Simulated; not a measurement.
# Run report: Zn₁₅SnO₁₆, field-gradient calculation (part 1 of 3)

The run: field-gradient calculation of Zn₁₅SnO₁₆ (defect cell, 32 atoms in the cell). Method and program: DFT, PBE, plane waves, PAW, no spin polarisation.

The structure derives from an entry of the Crystallography Open Database. Figures and captions count atoms from 1; the log counts them from 0 in places.

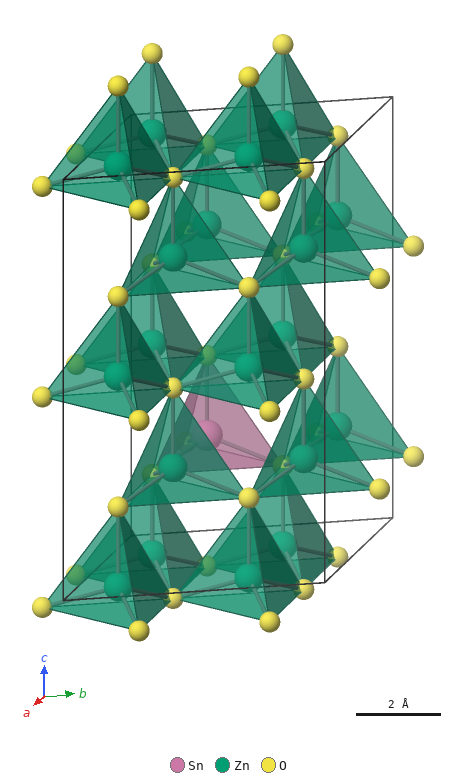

The structure (polyhedral view of the cell of the calculation, seen slightly off an axis; polyhedra are completed across the faces of the cell).

## Input
```yaml
crystal:
  lattice:
    - [6.498616, 0.0, 0.0]
    - [-3.249308, 5.6279665454, 0.0]
    - [0.0, 0.0, 10.411418]
  atoms:
    - { symbol: Sn, position: [0.1666666666, 0.3333333334, 0.25] }
    - { symbol: Zn, position: [0.1666666666, 0.3333333334, 0.75] }
    - { symbol: Zn, position: [0.1666666666, 0.8333333334, 0.25] }
    - { symbol: Zn, position: [0.1666666666, 0.8333333334, 0.75] }
    - { symbol: Zn, position: [0.6666666666, 0.3333333334, 0.25] }
    - { symbol: Zn, position: [0.6666666666, 0.3333333334, 0.75] }
    - { symbol: Zn, position: [0.6666666666, 0.8333333334, 0.25] }
    - { symbol: Zn, position: [0.6666666666, 0.8333333334, 0.75] }
    - { symbol: Zn, position: [0.3333333334, 0.1666666666, 0.0] }
    - { symbol: Zn, position: [0.3333333334, 0.1666666666, 0.5] }
    - { symbol: Zn, position: [0.3333333334, 0.6666666666, 0.0] }
    - { symbol: Zn, position: [0.3333333334, 0.6666666666, 0.5] }
    - { symbol: Zn, position: [0.8333333334, 0.1666666666, 0.0] }
    - { symbol: Zn, position: [0.8333333334, 0.1666666666, 0.5] }
    - { symbol: Zn, position: [0.8333333334, 0.6666666666, 0.0] }
    - { symbol: Zn, position: [0.8333333334, 0.6666666666, 0.5] }
    - { symbol: O, position: [0.3333333334, 0.1666666666, 0.189505] }
    - { symbol: O, position: [0.3333333334, 0.1666666666, 0.689505] }
    - { symbol: O, position: [0.3333333334, 0.6666666666, 0.189505] }
    - { symbol: O, position: [0.3333333334, 0.6666666666, 0.689505] }
    - { symbol: O, position: [0.8333333334, 0.1666666666, 0.189505] }
    - { symbol: O, position: [0.8333333334, 0.1666666666, 0.689505] }
    - { symbol: O, position: [0.8333333334, 0.6666666666, 0.189505] }
    - { symbol: O, position: [0.8333333334, 0.6666666666, 0.689505] }
    - { symbol: O, position: [0.1666666666, 0.3333333334, 0.439505] }
    - { symbol: O, position: [0.1666666666, 0.3333333334, 0.939505] }
    - { symbol: O, position: [0.1666666666, 0.8333333334, 0.439505] }
    - { symbol: O, position: [0.1666666666, 0.8333333334, 0.939505] }
    - { symbol: O, position: [0.6666666666, 0.3333333334, 0.439505] }
    - { symbol: O, position: [0.6666666666, 0.3333333334, 0.939505] }
    - { symbol: O, position: [0.6666666666, 0.8333333334, 0.439505] }
    - { symbol: O, position: [0.6666666666, 0.8333333334, 0.939505] }
kpoints:
  mp_grid: { grid: [3, 3, 2] }
scf:
  occupations: { method: fermi_dirac, width: 0.01 }
  mixing: { preconditioner: none }
hamiltonian:
  xc: pbe
  pseudopotentials: { kind: paw }
output:
  forces: true
  stress: true
  populations: true
  efg:
    quadrupole_moments_barn: { Sn: -0.132, Zn: 0.122, O: -0.02558 }
    contact_densities: true
  write_density: true
  write_potential: true
  elf: true
  volumetric_format: npy
```

Command:
```bash
dft run input.yaml --threads 1 --pin off --max-ram 3072MiB --backend cpu --events-out ev --progress --plain --runs-dir out
```

## The program's output
```
Sn: output.efg is read without spin–orbit coupling, which moves field gradients at and beside such atoms by some per cent and up to a factor of two; PAW files take it under magnetization.noncollinear and magnetization.spin_orbit
Engine: dft, aarch64-unknown-linux-gnu
Pseudopotentials: kind: paw
Pseudopotential: Sn, paw, valence charge 14, recommended cutoff 420 eV (normal), Sn.paw
Pseudopotential: Zn, paw, valence charge 12, recommended cutoff 420 eV (normal), Zn.paw
Pseudopotential: O, paw, valence charge 6, recommended cutoff 420 eV (normal), O.paw
Functional definition: PBE
  parameter kappa = 0.804
  parameter beta = 0.06672455060314922
  exchange = pbe_x(kappa = kappa, mu = beta*pi^2/3)
  correlation = pbe_c(beta = beta)
Crystal: 32 atoms, lattice volume = 380.787 Å³
Basis set: ecut = 420 eV, 7475 PW (Γ), exchange–correlation on 90×90×144 points (8 copies of the dense FFT grid, shifted against one another)
Bands: 177, of which v1, the nominal top of the filled ones, is band 145 counted from 1 (144 counted from 0)
Symmetry: 6 space group operations
Space group: P3m1 (ITA 156), of the structure as read, at distance tolerance 7.2e-5 Å
k-points: 6 of 18 (time reversal used)
Non-local potential: Sn, projectors of the file, l = 0: 2, l = 1: 2, l = 2: 2, l = 3: 2
Non-local potential: Zn, projectors of the file, l = 0: 2, l = 1: 2, l = 2: 3, l = 3: 1
Non-local potential: O, projectors of the file, l = 0: 2, l = 1: 2, l = 2: 1
PAW form: soft (Blöchl's): semilocal exchange-correlation on the pseudo side does not see the compensation charge
PAW one-centre angular grid: Sn, 590 points (default); XC on 64 Gauss nodes
PAW one-centre angular grid: Zn, 590 points (default); XC on 64 Gauss nodes
PAW one-centre angular grid: O, 110 points (default); XC on 64 Gauss nodes
Initial density: superposition of atomic densities (neutral atoms: chi_scale 0, normalization atom), corrected by the library's trained network
Initial wavefunctions: pseudopotential atomic-orbital guess
Functional: x = pbe(κ = 0.804, μ = 0.2195149727645171), c = pbe(β = 0.06672455060314922)
SCF iter   1: F=—  HF=-64891.907113 eV  |F-HF|=—  |Δ(HF+E_count)|=         —  Δρ=5.22e-3  dr2=3.33e-1  ethr=1.77e-3  ⟨swp⟩=5.8  Hψ=4440  notcnv=0  defer=10
SCF iter   2: F=—  HF=-64891.950755 eV  |F-HF|=—  |Δ(HF+E_count)|=   4.36e-2  Δρ=8.06e-3  dr2=6.25e-1  ethr=1.15e-4  ⟨swp⟩=2.8  Hψ=2038  notcnv=0  defer=148
SCF iter   3: F=—  HF=-64891.837520 eV  |F-HF|=—  |Δ(HF+E_count)|=   1.13e-1  Δρ=1.57e-3  dr2=7.54e-3  ethr=1.15e-4  ⟨swp⟩=2.7  Hψ=1652  notcnv=0  defer=148
SCF iter   4: F=—  HF=-64891.837271 eV  |F-HF|=—  |Δ(HF+E_count)|=   2.49e-4  Δρ=8.93e-4  dr2=2.70e-3  ethr=2.60e-6  ⟨swp⟩=2.0  Hψ=2033  notcnv=0  defer=148
SCF iter   5: F=—  HF=-64891.836894 eV  |F-HF|=—  |Δ(HF+E_count)|=   3.77e-4  Δρ=2.83e-4  dr2=4.12e-4  ethr=9.33e-7  ⟨swp⟩=2.0  Hψ=1790  notcnv=0  defer=148
SCF iter   6: F=—  HF=-64891.836849 eV  |F-HF|=—  |Δ(HF+E_count)|=   4.48e-5  Δρ=1.05e-4  dr2=4.70e-5  ethr=1.42e-7  ⟨swp⟩=2.0  Hψ=1728  notcnv=0  defer=148
SCF iter   7: F=—  HF=-64891.837088 eV  |F-HF|=—  |Δ(HF+E_count)|=   2.38e-4  Δρ=4.98e-5  dr2=8.20e-6  ethr=1.62e-8  ⟨swp⟩=2.0  Hψ=1785  notcnv=0  defer=148
SCF iter   8: F=—  HF=-64891.837089 eV  |F-HF|=—  |Δ(HF+E_count)|=   9.76e-7  Δρ=1.69e-5  dr2=8.00e-7  ethr=2.83e-9  ⟨swp⟩=2.0  Hψ=1711  notcnv=0  defer=148
SCF iter   9: F=—  HF=-64891.837089 eV  |F-HF|=—  |Δ(HF+E_count)|=   5.54e-7  Δρ=8.68e-6  dr2=1.40e-7  ethr=2.76e-10  ⟨swp⟩=2.0  Hψ=1659  notcnv=0  defer=148
SCF iter  10: F=-64891.837089 eV  HF=-64891.837089 eV  |F-HF|=2.91e-11  |Δ(HF+E_count)|=   1.37e-7  Δρ=3.62e-6  dr2=3.02e-8  ethr=3.45e-11  ⟨swp⟩=15.3  Hψ=9176  notcnv=0
SCF 1 converged in 10 iterations: F = -64891.837089 eV  dr2 = 3.02e-8
  greatest PAW one-centre occupation: 0.993 electrons in one spin orbital (limit 2), on the Sn atom at site 0 (counted from 0), in its partial waves of l = 2
```

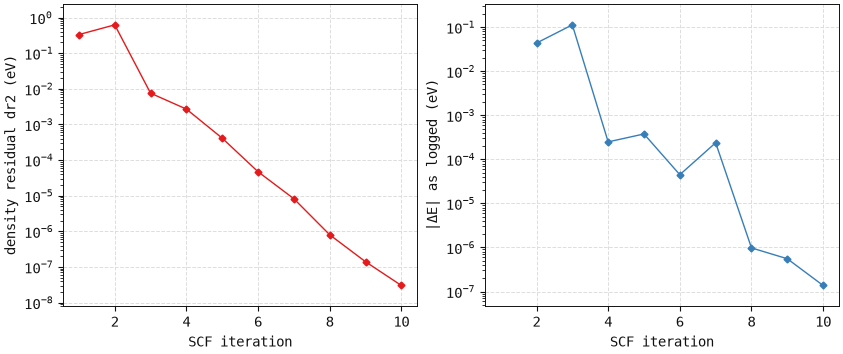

Convergence of the self-consistent field: density residual dr2 and size of the energy change against the SCF iteration. The residual falls almost steadily, with no more than small rises.

```
SCF converged after 10 iterations
Free energy (F): -64891.837089 eV
Harris-Foulkes:  -64891.837089 eV  (|F-HF|=2.91e-11)
Internal energy: -64891.834596 eV  (E = F + TS)
E sigma→0 (E₀):  -64891.835843 eV
Entropy (-TS):   -0.002494 eV (-0.078 meV/atom)
Fermi energy:    10.207752 eV
--- Per-component energies (eV) ---
  E_band       = 496.179788
  E_kinetic    = 4968.344599
  E_local      = -30939.409176  (includes V_loc(G=0)·N_el)
  E_nonlocal   = 10029.432997
  E_hartree    = 12899.143097
  E_xc         = -3611.614670
  E_vxc        = -2372.098049  (∫ρ·V_xc dr)
  E_paw        = -34149.920251  (= ΣΔE_a)
  E_vpaw       = -6988.411642  (= ΣTr[D̂ρ^β])
  E_aug_tail   = 0.034178  (compensation charges beyond the density's cutoff)
  E_ewald      = -24087.845370
  E_smearing   = -0.002494  (= −TS)
  E_closure    = 0.000000  (closes the sum)
  Σ components = -64891.837089   (vs F -64891.837089, Δ=0.00e0)
--- Forces (eV/Å), atoms counted from 1 ---
  atom   1  Sn     0.00000000     0.00000000    -0.13066077
  atom   2  Zn     0.00000000    -0.00000000    -0.12915373
  atom   3  Zn    -0.37396490    -0.21590873     0.26986062
  atom   4  Zn    -0.02578428    -0.01488656    -0.11448458
  atom   5  Zn     0.00000000     0.43181747     0.26986062
  atom   6  Zn     0.00000000     0.02977312    -0.11448458
  atom   7  Zn     0.37396490    -0.21590873     0.26986062
  atom   8  Zn     0.02578428    -0.01488656    -0.11448458
  atom   9  Zn     0.13435708    -0.07757109    -0.78579567
  atom  10  Zn     0.45974078    -0.26543147     0.41922806
  atom  11  Zn    -0.00000000     0.15514219    -0.78579567
  atom  12  Zn     0.00000000     0.53086293     0.41922806
  atom  13  Zn    -0.13435708    -0.07757109    -0.78579567
  atom  14  Zn    -0.45974078    -0.26543147     0.41922806
  atom  15  Zn    -0.00000000     0.00000000    -0.23765777
  atom  16  Zn     0.00000000     0.00000000     0.10121032
  atom  17  O      1.39847817    -0.80741175    -0.43182311
  atom  18  O     -0.01984032     0.01145482    -0.04777375
  atom  19  O     -0.00000000     1.61482350    -0.43182311
  atom  20  O     -0.00000000    -0.02290963    -0.04777375
  atom  21  O     -1.39847817    -0.80741175    -0.43182311
  atom  22  O      0.01984032     0.01145482    -0.04777375
  atom  23  O      0.00000000     0.00000000     0.09484806
  atom  24  O      0.00000000     0.00000000     0.03949266
  atom  25  O      0.00000000     0.00000000     1.66638039
  atom  26  O      0.00000000     0.00000000     0.17452400
  atom  27  O      0.05919245     0.03417478    -0.03263801
  atom  28  O      0.04694625     0.02710443     0.19710512
  atom  29  O     -0.00000000    -0.06834955    -0.03263801
  atom  30  O      0.00000000    -0.05420886     0.19710512
  atom  31  O     -0.05919245     0.03417478    -0.03263801
  atom  32  O     -0.04694625     0.02710443     0.19710512
  max |Σ_I F_I| component: 1.92e-5 eV/Å
--- Stress (GPa, compression-positive) ---
        9.768795       0.000000       0.000000
        0.000000       9.768795       0.000000
        0.000000       0.000000      11.692204
  P = ⅓ Tr σ = 10.4099 GPa (104.099 kbar)
--- PAW observables at the nuclei: V_zz in 10²¹ V/m², potentials from the cell's mean, atoms counted from 1 ---
  atom   1  Sn V_zz =    +0.235512   η = 0.0000   by run symmetry: allowed   C_q = -0.7517 MHz
            electrostatic potential = -8172.044100 V   contact ρ = 1236349.395488 e/Å³
  atom   2  Zn V_zz =    +0.401953   η = 0.0000   by run symmetry: allowed   C_q = +1.1857 MHz
            electrostatic potential = -3945.801200 V   contact ρ = 166592.313823 e/Å³
  atom   3  Zn V_zz =    -1.474343   η = 0.3520   by run symmetry: allowed   C_q = -4.3492 MHz
            electrostatic potential = -3945.196640 V   contact ρ = 166594.059084 e/Å³
  atom   4  Zn V_zz =    +0.247474   η = 0.2714   by run symmetry: allowed   C_q = +0.7300 MHz
            electrostatic potential = -3945.839841 V   contact ρ = 166592.085441 e/Å³
  atom   5  Zn V_zz =    -1.474343   η = 0.3520   by run symmetry: allowed   C_q = -4.3492 MHz
            electrostatic potential = -3945.196640 V   contact ρ = 166594.059084 e/Å³
  atom   6  Zn V_zz =    +0.247474   η = 0.2714   by run symmetry: allowed   C_q = +0.7300 MHz
            electrostatic potential = -3945.839841 V   contact ρ = 166592.085441 e/Å³
  atom   7  Zn V_zz =    -1.474343   η = 0.3520   by run symmetry: allowed   C_q = -4.3492 MHz
            electrostatic potential = -3945.196640 V   contact ρ = 166594.059084 e/Å³
  atom   8  Zn V_zz =    +0.247474   η = 0.2714   by run symmetry: allowed   C_q = +0.7300 MHz
            electrostatic potential = -3945.839841 V   contact ρ = 166592.085441 e/Å³
  atom   9  Zn V_zz =    +1.474512   η = 0.2143   by run symmetry: allowed   C_q = +4.3497 MHz
            electrostatic potential = -3945.503390 V   contact ρ = 166593.060610 e/Å³
  atom  10  Zn V_zz =    +1.163627   η = 0.1595   by run symmetry: allowed   C_q = +3.4326 MHz
            electrostatic potential = -3945.488864 V   contact ρ = 166592.921676 e/Å³
  atom  11  Zn V_zz =    +1.474512   η = 0.2143   by run symmetry: allowed   C_q = +4.3497 MHz
            electrostatic potential = -3945.503390 V   contact ρ = 166593.060610 e/Å³
  atom  12  Zn V_zz =    +1.163627   η = 0.1595   by run symmetry: allowed   C_q = +3.4326 MHz
            electrostatic potential = -3945.488864 V   contact ρ = 166592.921678 e/Å³
  atom  13  Zn V_zz =    +1.474512   η = 0.2143   by run symmetry: allowed   C_q = +4.3497 MHz
            electrostatic potential = -3945.503390 V   contact ρ = 166593.060610 e/Å³
  atom  14  Zn V_zz =    +1.163627   η = 0.1595   by run symmetry: allowed   C_q = +3.4326 MHz
            electrostatic potential = -3945.488864 V   contact ρ = 166592.921676 e/Å³
  atom  15  Zn V_zz =    +0.368901   η = 0.0000   by run symmetry: allowed   C_q = +1.0882 MHz
            electrostatic potential = -3945.715178 V   contact ρ = 166592.332230 e/Å³
  atom  16  Zn V_zz =    -0.232398   η = 0.0000   by run symmetry: allowed   C_q = -0.6856 MHz
            electrostatic potential = -3945.722433 V   contact ρ = 166592.182368 e/Å³
  atom  17  O  V_zz =    +1.625089   η = 0.2818   by run symmetry: allowed   C_q = -1.0052 MHz
            electrostatic potential = -624.046489 V   contact ρ = 2159.719820 e/Å³
  atom  18  O  V_zz =    +0.112342   η = 0.1905   by run symmetry: allowed   C_q = -0.0695 MHz
            electrostatic potential = -624.716768 V   contact ρ = 2157.173172 e/Å³
  atom  19  O  V_zz =    +1.625089   η = 0.2818   by run symmetry: allowed   C_q = -1.0052 MHz
            electrostatic potential = -624.046489 V   contact ρ = 2159.719820 e/Å³
  atom  20  O  V_zz =    +0.112342   η = 0.1905   by run symmetry: allowed   C_q = -0.0695 MHz
            electrostatic potential = -624.716768 V   contact ρ = 2157.173172 e/Å³
  atom  21  O  V_zz =    +1.625089   η = 0.2818   by run symmetry: allowed   C_q = -1.0052 MHz
            electrostatic potential = -624.046489 V   contact ρ = 2159.719820 e/Å³
  atom  22  O  V_zz =    +0.112342   η = 0.1905   by run symmetry: allowed   C_q = -0.0695 MHz
            electrostatic potential = -624.716768 V   contact ρ = 2157.173172 e/Å³
  atom  23  O  V_zz =    -0.418558   η = 0.0000   by run symmetry: allowed   C_q = +0.2589 MHz
            electrostatic potential = -624.510151 V   contact ρ = 2157.612345 e/Å³
  atom  24  O  V_zz =    -0.168297   η = 0.0000   by run symmetry: allowed   C_q = +0.1041 MHz
            electrostatic potential = -624.759508 V   contact ρ = 2157.135155 e/Å³
```

Cost: the run behind this (32 atoms in its input) took 77 s of wall time on one thread of Arm Neoverse V2. The host was shared, so the time is rough. The program was a development build.
